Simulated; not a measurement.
**SiH₂Br (doublet): correlated methods under varied settings at distance Br1–H2 along a hydrogen transfer = 1.569 Å**

What do other methods and options give for SiH₂Br (doublet) at this geometry, and how long do they take?

The runs use an electronic-structure code, Gaussian basis; the settings change from run to run.

9 further runs of the same task are left out: 9 that didn't finish.

### Step 1. What is computed

The geometry derives from fragments relaxed apart (PBE0/def2-TZVP) and kept rigid, so it is no stationary point. A hydrogen atom is moved between rigid fragments. No spin-orbit coupling is included. The filled d shell of Br may be among the frozen orbitals whatever the setting's name suggests; the logs give the count.

4 atoms, charge 0, spin multiplicity 2.

Atoms are counted from 1 here; the program's logs count them from 0.

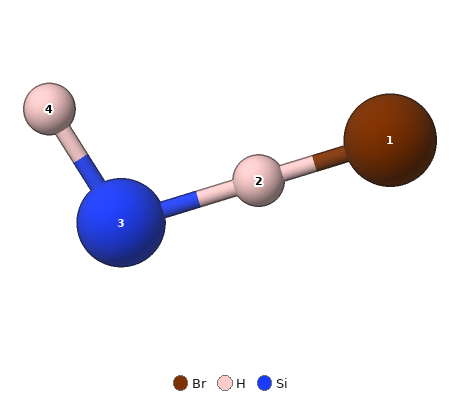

The geometry (bromine brown, hydrogen pink, silicon blue); atoms are numbered from 1 in the order of the file.

### Step 2. NEVPT2(3,2)/6-31G*

File in.yaml:

```yaml
crystal:
  periodic: [false, false, false]
  atoms:
    - {symbol: Br, position_ang: [-2.094859, 0.369878, 0.000000]}
    - {symbol: H, position_ang: [-0.525859, 0.369878, 0.000000]}
    - {symbol: Si, position_ang: [1.112141, 0.369878, 0.000000]}
    - {symbol: H, position_ang: [1.508576, -1.109635, 0.000000]}
basis:
  gaussian: {orbitals: "6-31G*"}
magnetization: {spin_polarized: false, initial_magnetization: 1}
correlation: {method: sc_nevpt2, electrons: outside_noble_gas, active_space: {window: {electrons: 3, orbitals: 2}}}
```

The run is started by

```console
> dft run in.yaml --threads 1 --pin off --events-out ev --progress --plain --max-ram 2393MiB
```

The program printed:

```text
Functional definition: HF
  name "HF"
  cite "Fock, Z. Phys. 61, 126 (1930) doi:10.1007/BF01340294"
  parent pbe
  exchange = exact_x
  correlation = 0
560 factors; integrals over basis functions are off by at most 9.8e-4 eV
mean field evaluation 1: about -77879.6174 eV, gradient 1.3e1 eV
mean field evaluation 2: about -77879.6310 eV, gradient 1.3e1 eV
mean field evaluation 4: about -77880.5886 eV, gradient 1.6e0 eV
mean field evaluation 8: about -77880.6082 eV, gradient 2.0e-1 eV
mean field evaluation 16: about -77863.2043 eV, gradient 3.5e1 eV
mean field evaluation 32: about -77880.2470 eV, gradient 4.6e-3 eV
mean field evaluation 64: about -77880.2462 eV, gradient 4.8e-1 eV
mean field -77880.61110429 eV, -2862.0596687084 hartree, gradient 2.4e-6 eV, S^2 0.750000; 7 other end points of the search recorded, 0 dependent functions left out
reference -77880.61110429 eV, -2862.0596687084 hartree; 26, 25 occupied and 32, 33 virtual orbitals, 560 factors
state -77880.61110429 eV, -2862.0596687084 hartree
state -77880.61110429 eV, -2862.0596687084 hartree; corrected -77885.78172526 eV, -2862.2496855243 hartree
WARN: 1 active orbitals are nearly empty or full. The corrections depend on them more than the energy does, and are more stable in an active space without them
Total energy: -77885.78172526 eV, -2862.2496855243 hartree
```

It took 5.5 s on 1 thread of Arm Neoverse V2, shared host.

From the report: 2 determinants; active occupations 2.00, 1.00. The report marks this result as in doubt.

### Step 3. BCCD on UHF/STO-3G

File in.yaml:

```yaml
crystal:
  periodic: [false, false, false]
  atoms:
    - {symbol: Br, position_ang: [-2.094859, 0.369878, 0.000000]}
    - {symbol: H, position_ang: [-0.525859, 0.369878, 0.000000]}
    - {symbol: Si, position_ang: [1.112141, 0.369878, 0.000000]}
    - {symbol: H, position_ang: [1.508576, -1.109635, 0.000000]}
basis:
  gaussian: {orbitals: STO-3G}
magnetization: {spin_polarized: true, initial_magnetization: 1}
hamiltonian: {pseudopotentials: {relativity: scalar}}
correlation: {method: bccd, electrons: all}
scf: {lower_state_search: light}
output: {forces: true}
```

The command is unchanged.

The program printed (excerpt; [...] marks lines left out):

```text
Functional definition: HF
  name "HF"
  cite "Fock, Z. Phys. 61, 126 (1930) doi:10.1007/BF01340294"
  parent pbe
[...]
295 factors; integrals over basis functions are off by at most 3.6e-5 eV
[...]
mean field -77720.14440263 eV, -2856.1626261908 hartree, gradient 2.3e-6 eV, S^2 0.769992; 13 other end points of the search recorded, 0 dependent functions left out
determinant -77720.14440263 eV, -2856.1626261908 hartree, with singles and doubles -77721.71782971 eV, -2856.2204485695 hartree
determinant -77719.58521443 eV, -2856.1420764033 hartree, with singles and doubles -77721.21701198 eV, -2856.2020438571 hartree
determinant -77717.24052235 eV, -2856.0559105589 hartree, with singles and doubles -77719.35681068 eV, -2856.1336827205 hartree
determinant -77716.72488076 eV, -2856.0369610798 hartree, with singles and doubles -77718.70334656 eV, -2856.1096683567 hartree
[...]
determinant -77719.58521443 eV, -2856.1420764033 hartree, with singles and doubles -77721.24488198 eV, -2856.2030680607 hartree
reference -77720.14440263 eV, -2856.1626261908 hartree; 26, 25 occupied and 3, 4 virtual orbitals, 295 factors
second order -1.02820397 eV of doubles, -0.00000000 eV of singles
cycle   1  -1.57351668 eV  change   -2.0e-4 eV  update   2.4e-3
[...]
cycle  13  -1.57232168 eV  change   -2.9e-8 eV  update   4.6e-8
[...]
Total energy: -77721.71672431 eV, -2856.2204079467 hartree
Relativity: scalar
Atom 0 at    -2.094859     0.369878     0.000000 Å, force    -1.858873    -0.069044    -0.000000 eV/Å
Atom 1 at    -0.525859     0.369878     0.000000 Å, force     0.142604    -0.287859     0.000000 eV/Å
Atom 2 at     1.112141     0.369878     0.000000 Å, force     2.342448    -0.232094     0.000000 eV/Å
Atom 3 at     1.508576    -1.109635     0.000000 Å, force    -0.626179     0.588997    -0.000000 eV/Å
Dipole moment:     0.729727    -0.012294     0.000000 e Å
```

Run time: 12 s. Hardware: 1 thread of Arm Neoverse V2, shared host.

From the report: ⟨S²⟩ of the determinant 0.770 (pure doublet: 0.75); correlation -1.5723 eV; largest double amplitude 0.08.

### Step 4. BCCD(T)/6-31G*

File in.yaml:

```yaml
crystal:
  periodic: [false, false, false]
  atoms:
    - {symbol: Br, position_ang: [-2.094859, 0.369878, 0.000000]}
    - {symbol: H, position_ang: [-0.525859, 0.369878, 0.000000]}
    - {symbol: Si, position_ang: [1.112141, 0.369878, 0.000000]}
    - {symbol: H, position_ang: [1.508576, -1.109635, 0.000000]}
basis:
  gaussian: {orbitals: "6-31G*"}
magnetization: {spin_polarized: false, initial_magnetization: 1}
hamiltonian: {xc: {name: B3LYP}}
correlation: {method: bccd_t, electrons: outside_noble_gas}
output: {forces: true}
```

Same command.

The program printed (excerpt; [...] marks lines left out):

```text
Functional definition: B3LYP
  name "B3LYP"
  cite "Stephens, Devlin, Chabalowski & Frisch, J. Phys. Chem. 98, 11623 (1994) doi:10.1021/j100096a001"
  cite "Becke, Phys. Rev. A 38, 3098 (1988) doi:10.1103/PhysRevA.38.3098"
  cite "Lee, Yang & Parr, Phys. Rev. B 37, 785 (1988) doi:10.1103/PhysRevB.37.785"
  cite "Vosko, Wilk & Nusair, Can. J. Phys. 58, 1200 (1980) doi:10.1139/p80-159"
[...]
560 factors; integrals over basis functions are off by at most 9.8e-4 eV
[...]
mean field -77946.05725399 eV, -2864.4647703491 hartree, gradient 7.2e-6 eV, S^2 0.750000; 6 other end points of the search recorded, 0 dependent functions left out
[...]
19 core orbitals not correlated: weight in the atoms' cores, before any rotation towards them, 1.000 or more for the frozen orbitals, at most 0.000 for the correlated occupied ones
reference -77880.15591459 eV, -2862.0429407956 hartree; 7, 6 occupied and 32, 33 virtual orbitals, 560 factors
second order -5.26800411 eV of doubles, -0.28516978 eV of singles
cycle   1  -6.04581719 eV  change   -4.9e-1 eV  update   7.1e-2
[...]
cycle  19  -6.29436001 eV  change   -4.2e-8 eV  update   7.4e-8
perturbative correction -0.14367394 eV, -0.0052799199 hartree
[...]
Total energy: -77886.59394854 eV, -2862.2795341792 hartree
Atom 0 at    -2.094859     0.369878     0.000000 Å, force    -1.668944    -0.066817     0.000000 eV/Å
Atom 1 at    -0.525859     0.369878     0.000000 Å, force    -0.075264    -0.081955    -0.000000 eV/Å
Atom 2 at     1.112141     0.369878     0.000000 Å, force     1.970800     0.182269    -0.000000 eV/Å
Atom 3 at     1.508576    -1.109635     0.000000 Å, force    -0.226592    -0.033497     0.000000 eV/Å
Dipole moment:     0.662942    -0.086463     0.000000 e Å
```

Run time: 17 s. Hardware: 1 thread of Arm Neoverse V2, shared host.

From the report: correlation -6.4380 eV; largest double amplitude 0.06.

### Step 5. All runs side by side

 † marks a result that the program doubts.

```
                              level         correlated  functions  energy (eV)   time
               NEVPT2(3,2)/6-31G* †  outside noble gas         58  -77885.7817  5.5 s
BCCD on UHF/STO-3G (relativity set)                all         29  -77721.7167   12 s
 BCCD(T)/6-31G* (on B3LYP orbitals)  outside noble gas         58  -77886.5939   17 s
```

### Step 6. What came out

```
quantity                                     value
    runs                                         3
quickest               NEVPT2(3,2)/6-31G* †, 5.5 s
 slowest  BCCD(T)/6-31G* (on B3LYP orbitals), 17 s
```

**Reading.** Total energies in different bases, with other cores or another treatment of relativity can't be set against each other. BCCD(T)/6-31G* (on B3LYP orbitals) took 3 times as long as NEVPT2(3,2)/6-31G* †; the jobs differ in more than the method.
